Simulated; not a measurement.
# HfO2: hot electrons and the phonons, part 3 of 3

How does electronic heating change the bonding of HfO2?

DFT LDA, scalar-relativistic, plane waves, PAW.

So far. Step 9 (Ground state, smearing width 0.9 eV, width 0.9 eV): Against step 7 (now smearing width 0.9 eV and width 0.9 eV), the free energy moves by -113.3 meV an atom, the gap on the ground-state mesh goes from 3.53 to 3.72 eV and the pressure goes from -16.17 to -12.37 GPa. Step 10 (Phonons, smearing width 0.9 eV, width 0.9 eV): Against step 8 (now smearing width 0.9 eV and width 0.9 eV), the free energy moves by -113.3 meV an atom and the gap on the ground-state mesh goes from 3.53 to 3.72 eV.

### 12. Dispersion with thermal carriers, carrier screening no (continued)

Lowest modes at the softest wavevector of the mesh; phase exp(i q.(R + tau)). The modes at q = (0.500, 0.500, 0.000) (shares of kinetic energy by element, %) (negative means imaginary):

| mode | frequency (cm⁻¹) | Hf % | O % |
| --- | --- | --- | --- |
| 1 | -253.8 | 0 | 100 |
| 2 | 71.2 | 100 | 0 |
| 3 | 71.2 | 100 | 0 |
| 4 | 240.4 | 100 | 0 |
| 5 | 261.3 | 0 | 100 |
| 6 | 261.3 | 0 | 100 |

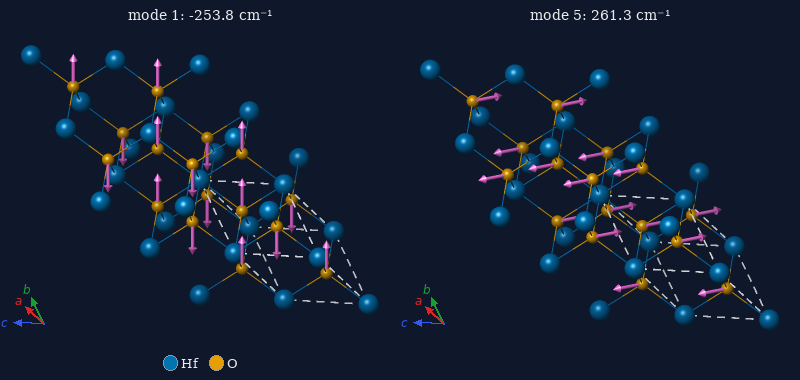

Displacement patterns of modes 1 and 5 at q = (0.500, 0.500, 0.000); arrows are exaggerated. 2×2×2 cells are drawn. The axes are those of the cell as run, not the conventional ones. Some periodic images of atoms are drawn too.

The modes has structure finer than the step of the table below, so its rows give means over 50 cm⁻¹, whole bins alone (the curve runs from -259 to 680 cm⁻¹). Peaks (cm⁻¹: height): Hf 71.4: 0.0563, 160.0: 0.0211; O 254.5: 0.0137, 538.0: 0.0279.

Phonopy on the run's constants, 19x19x19 mesh, Gaussian sigma 6.7 cm⁻¹. The modes by wavenumber; means over each step; values in 1/cm⁻¹/cell:

| wavenumber (cm⁻¹) | Hf | O |
| --- | --- | --- |
| -200 | 0 | 8.1e-4 |
| -150 | 0 | 9.7e-4 |
| -100 | 4.4e-6 | 7.6e-4 |
| -50 | 6.7e-6 | 5.5e-4 |
| 0 | 1.0e-4 | 2.2e-4 |
| 50 | 0.0202 | 6.5e-4 |
| 100 | 0.0167 | 0.00130 |
| 150 | 0.0142 | 0.00313 |
| 200 | 0.00653 | 0.00638 |
| 250 | 8.5e-4 | 0.0125 |
| 300 | 2.6e-4 | 0.0104 |
| 350 | 1.5e-4 | 0.0103 |
| 400 | 1.4e-4 | 0.00866 |
| 450 | 5.2e-5 | 0.00929 |
| 500 | 4.5e-5 | 0.0150 |
| 550 | 2.8e-4 | 0.0235 |
| 600 | 3.8e-4 | 0.0126 |
| 650 | 2.4e-5 | 0.00259 |

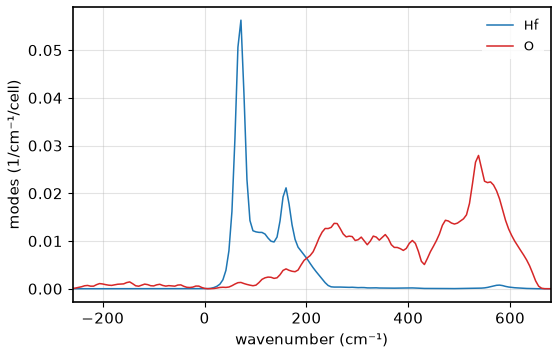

Modes, plotted against wavenumber.

Transverse modes. Lines of the infrared spectrum (strongest = 100):

| position (cm⁻¹) | label | IR intensity ((D/A)^2/amu), degenerate modes summed, relative |
| --- | --- | --- |
| 174 | T1u | 100 |
| 538 | T2g | 0.0 |

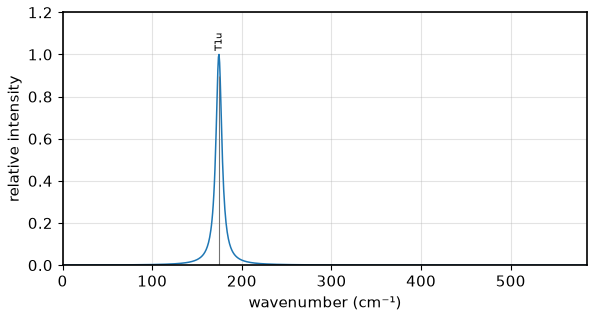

The infrared spectrum, broadened with Lorentzians of width 8 cm⁻¹; bars mark the lines.

Lorentz oscillators from the run's modes, damping 2 % of each frequency (typed, at least 3 cm⁻¹). Table of reflectivity, E along x by wavenumber; read off at these points:

| wavenumber (cm⁻¹) | reflectivity, E along x |
| --- | --- |
| 100.0 | 0.651 |
| 200.0 | 0.989 |
| 300.0 | 0.991 |
| 339.1 | 0.991 |
| 400.0 | 0.988 |
| 500.0 | 0.975 |
| 600.0 | 0.0676 |
| 700.0 | 0.0208 |
| 800.0 | 0.0587 |
| 900.0 | 0.0833 |

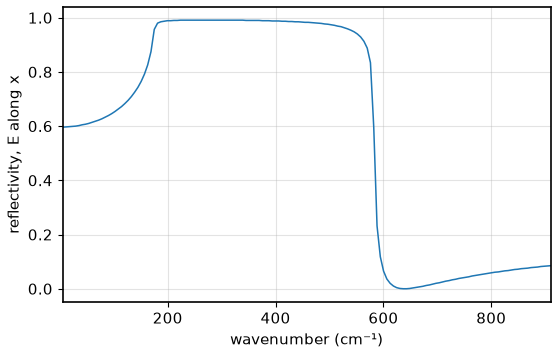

Reflectivity, E along x against wavenumber.

### 13. Dispersion with thermal carriers, carrier screening yes

Contents of input.yaml:

```yaml
crystal:
  lattice:
    - [0.0, 2.5575, 2.5575]
    - [2.5575, 0.0, 2.5575]
    - [2.5575, 2.5575, 0.0]
  atoms:
    - { symbol: Hf, position: [0.0, 0.0, 0.0] }
    - { symbol: O, position: [0.25, 0.25, 0.25] }
    - { symbol: O, position: [0.75, 0.75, 0.75] }
kpoints:
  mp_grid: { grid: [12, 12, 12] }
hamiltonian:
  xc: lda
scf:
  occupations: { method: fermi_dirac, width: 0.2 }
  n_extra_bands: 9
output:
  eigenvalues: true
phonons:
  method: dfpt
  qmesh: [2, 2, 2]
  temperatures: { t_max: 1000, t_step: 50 }
  qpath:
    path:
      - [[0.0, 0.0, 0.0], [0.5, 0.0, 0.5], [0.625, 0.25, 0.625]]
      - [[0.375, 0.375, 0.75], [0.0, 0.0, 0.0], [0.5, 0.5, 0.5], [0.5, 0.25, 0.75], [0.5, 0.0, 0.5]]
    npoints: 10
  carrier_screening: true
```

Launch:

```console
$ dft run input.yaml --threads 4 --pin off --max-ram 8192MiB --backend cpu --events-out ev --progress --plain --runs-dir out
```

Numbers of over 12 decimals in the logs are rounded to 6 here.

The log of the run:

```text
[...]
Crystal: 3 atoms, lattice volume = 33.456 Å³
Basis set: ecut = 420 eV, 645 PW (Γ), exchange–correlation on 50×50×50 points (8 copies of the dense FFT grid, shifted against one another)
Bands: 28, of which v1, the nominal top of the filled ones, is band 19 counted from 1 (18 counted from 0)
Symmetry: 48 space group operations
k-points: 72 of 1728
[...]
ω (cm⁻¹)  modes    IR ((D/Å)²/amu)
        174.38      2            52.5703
        537.65      3             0.0000
        582.20      1            26.2852
  the carriers of the deck's filling screen more than half of the dipole–dipole term, in a medium of the cell's mean ε∞, within 1.35e-2 Å⁻¹ of Γ, 7.76e-3 of the lattice's Debye wave vector; it is laid as they screen it
--- Phonons (arbitrary-q DFPT): 3 irreducible q on the 2×2×2 mesh ---
[...]
interpolated dispersion: 63 rows × 9 modes
[...]
[key lines of the parts left out:]
SCF converged after 9 iterations
Free energy (F): -16592.866167 eV
Fermi energy:    16.863858 eV
```

It took 86 s on 4 threads of Arm Neoverse V1, shared host; peak memory 1.3 GiB.

Numbers from this step:

| Item | Value |
| --- | --- |
| share imaginary | 0.0168 |
| highest frequency | 649.5 cm⁻¹ |
| mean frequency | 313.6 cm⁻¹ |

ε∞:

```
5.43 0.00 0.00
0.00 5.43 0.00
0.00 0.00 5.43
```

The run repeats step 12 in energy and in the highest frequency.

### 14. Summary of results

```json
{
 "Fermi-Dirac width x as an electron temperature (eV), first and last": "0.05 and 0.9",
 "electron temperature (K), first and last": "580 and 10444",
 "pressure change (GPa), first and last": "0.001 and 4.176",
 "gap between the band sets (eV), first and last": "3.505 and 3.719",
 "Fermi level - valence top (eV), first and last": "1.768 and 1.862",
 "highest Γ mode (cm⁻¹), first and last": "537.6 and 526",
 "lowest optical Γ mode (cm⁻¹), first and last": "174.4 and 207.3"
}
```

With a Fermi–Dirac width of 0.9 eV the highest zone-centre frequency falls by 2.2 %. The highest zone-centre frequency goes from 538 to 526 cm⁻¹ at the last point. At the last point the carriers raise the mean pressure on the clamped cell by 4.2 GPa. Frequencies are ranked by size, not followed by pattern, so where modes cross a single mode can soften far more than these figures show. In the members of the series only the zone centre was solved for the phonons. The ions stay cold while the electrons are hot. Spin–orbit coupling is left out, which can shift and split bands of the heavier elements.

[Launcher and loader lines and one remark on files are left out of these logs.]

[Logs are printed without paths, hosts, clocks, repeated set-up lines and the standing remarks that a program may print on its own settings, such as how far it seeks lower states.]

[Hosts, paths, dates, database ids (printed as entryN), source tags and the programs' standing remarks are cut or masked in the printed files.]
